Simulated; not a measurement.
# AgBr: how the functional changes the phonons

AgBr, cubic, space group Fm3̄m (No. 225). Each set was computed at the lattice constants that its functional gives at zero pressure. Both runs share their settings: phonons from force constants that density-functional perturbation theory gave on 4 × 4 × 4 wavevectors.

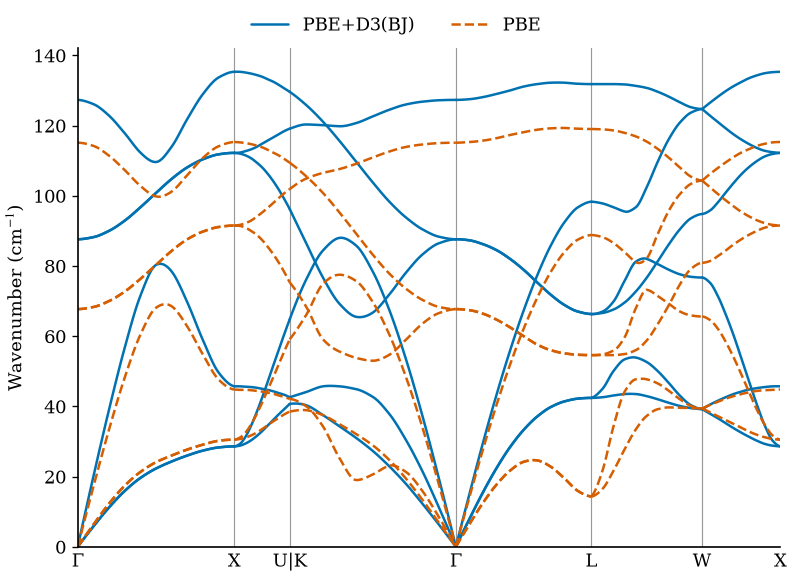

| functional | lattice constants | highest frequency on the path |
| --- | --- | --- |
| PBE+D3(BJ) | a = 5.731 Å | 135 cm⁻¹ |
| PBE | a = 5.841 Å | 119 cm⁻¹ |

The larger the cell, the lower the top of the spectrum: from PBE+D3(BJ) to PBE the volume grows by 5.9 % and the highest frequency falls by 11.8 %. At X the lowest branch lies at 28.6 cm⁻¹ (PBE+D3(BJ)) and 30.5 cm⁻¹ (PBE).

Wall times of the underlying runs (DFPT phonons, AgBr, 2 atoms, k-mesh 8×8×8, cutoff 420 eV, q-mesh 4×4×4), on shared hosts:

| level | hardware | wall time |
| --- | --- | --- |
| PBE+D3(BJ) | 4 threads of Arm Neoverse V1 | 1.7 min |
| PBE | 2 threads of Arm Neoverse V2 | 3.2 min |
